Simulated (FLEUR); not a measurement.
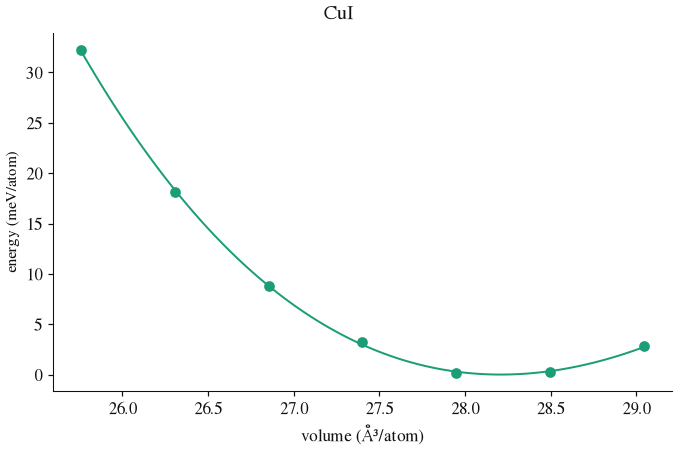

Plotted: energy against volume for CuI, space group P4/nmm (No. 129).

Structure:
```yaml
crystal:
  lattice:
    - [4.09020, 0.00000, 0.00000]
    - [0.00000, 4.09020, 0.00000]
    - [0.00000, 0.00000, 6.55146]
  atoms:
    - { symbol: I, position: [0.00000, 0.50000, 0.74303] }
    - { symbol: I, position: [0.50000, 0.00000, 0.25697] }
    - { symbol: Cu, position: [0.00000, 0.00000, 0.00000] }
    - { symbol: Cu, position: [0.50000, 0.50000, 0.00000] }
```

How it was computed, with FLEUR MaX-R8.1 (later development tree): all-electron LAPW DFT, no spin polarisation; energies at scaled volumes of the given cell, shape and fractions fixed, counted from the fit's minimum, third-order Birch-Murnaghan fit. Level: PBE.

k mesh 7×7×4; occupations Fermi–Dirac; smearing width 0.05 eV; potentials all electron; program settings basis FLAPW, kmax 3.94 1/bohr.

How stiff is the solid, and where is its volume at rest?

Answer. A third-order Birch–Murnaghan fit gives V0 = 28.21 Å³/atom, B0 = 38.1 GPa.

Note: shape and atomic fractions are frozen while scaling, which makes layered, chain and framework solids too stiff.

The computed values:

```csv
volume (Å³/atom),energy (meV/atom)
25.76,32.27
26.30,18.18
26.85,8.82
27.40,3.27
27.95,0.16
28.50,0.22
29.05,2.81
```
